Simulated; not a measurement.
## Electronic structure of HgTe in real space

Input file:

```
crystal:
  lattice:
    - [0.0, 3.1929255244, 3.1929255244]
    - [3.1929255244, 0.0, 3.1929255244]
    - [3.1929255244, 3.1929255244, 0.0]
  atoms:
    - { symbol: Hg, position: [0.0, 0.0, 0.0] }
    - { symbol: Te, position: [0.75, 0.75, 0.75] }
hamiltonian:
  xc: { exchange: rpw86, correlation: pbe }
  pseudopotentials: { kind: paw }
  dispersion: rvv10
kpoints:
  mp_grid: { grid: [7, 7, 7] }
scf:
  occupations: { method: fermi_dirac, width: 0.05 }
output:
  forces: true
  stress: true
  eigenvalues: true
  write_density: true
  write_potential: true
  elf: true
  volumetric_format: npy
```

Run with:

```sh
dft run input.yaml --threads 2 --pin off --max-ram 5120MiB --backend cpu --events-out ev --progress --plain --runs-dir out
```

Below, planes, directions and counts refer to the conventional cell (a = 6.39 Å, b = 6.39 Å, c = 6.39 Å, α = 90.00°, β = 90.00°, γ = 90.00°).

Space group F-43m; computed pressure about 6 GPa in this cell.

Method: Kohn-Sham DFT of a periodic cell, rPW86-PBE with rVV10, built-in PAW.

In a PAW calculation such maps are meaningful between the atoms, not at the nuclei.

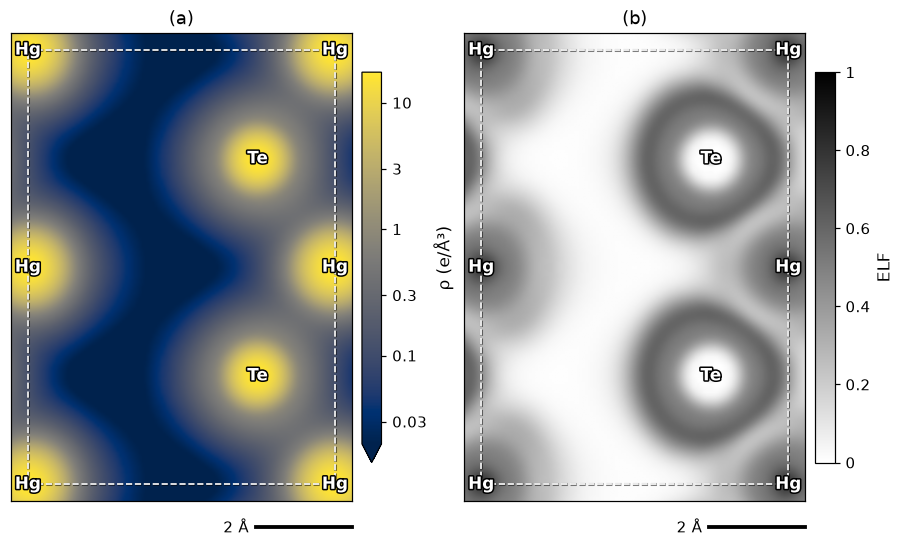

Figure 1. (a) valence electron density; (b) electron localisation function on the (101) plane of the conventional cell.

Question: Describe what can be read from this map.

Answer: The plane passes through Hg and Te nuclei. Hg–Te (2.77 Å): ρ is about 0.4 e/Å³ halfway; the ELF is about 0.40 at the midpoint and 0.25 at its lowest between the atoms; no shared electron pair shows on this line. Between the atoms the lowest density in this plane is 0.009 e/Å³. The features right at Hg lie inside the PAW spheres, where the map follows smoothed inner orbitals and isn't to be read closely.

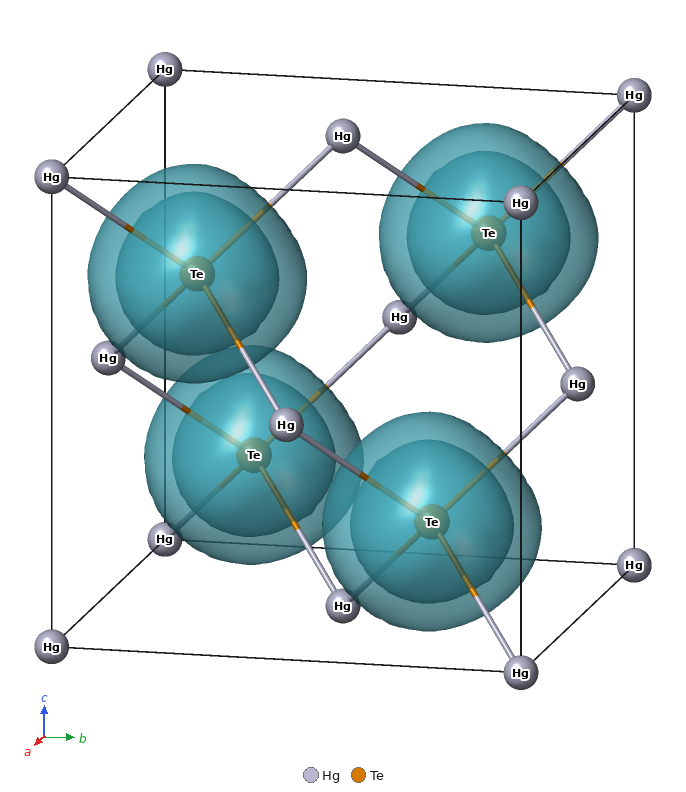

Figure 2. Isosurface of the ELF at 0.55 (cyan), seen slightly off an axis. Only the valence region is drawn (cores and ρ < 0.01 e/Å³ removed). Sticks mark near contacts.

Question: Identify the bonds, lone pairs and shells in this picture.

Answer: The ELF exceeds this value in four regions wrapped around Te (the valence shell of each), counted in one cell of 8 atoms. Regions shared between cells count once.

Question: Metal or insulator at this level of theory?

Answer: It is gapless in this calculation (a metal or semimetal).

Time and hardware: the run behind this (2 atoms in its input) took 6.1 s of wall time on 2 threads of Intel Xeon at 2.5 GHz (Skylake/Cascade Lake), with a peak memory of 0.42 GiB. The host was shared with other jobs. The program was a development build.
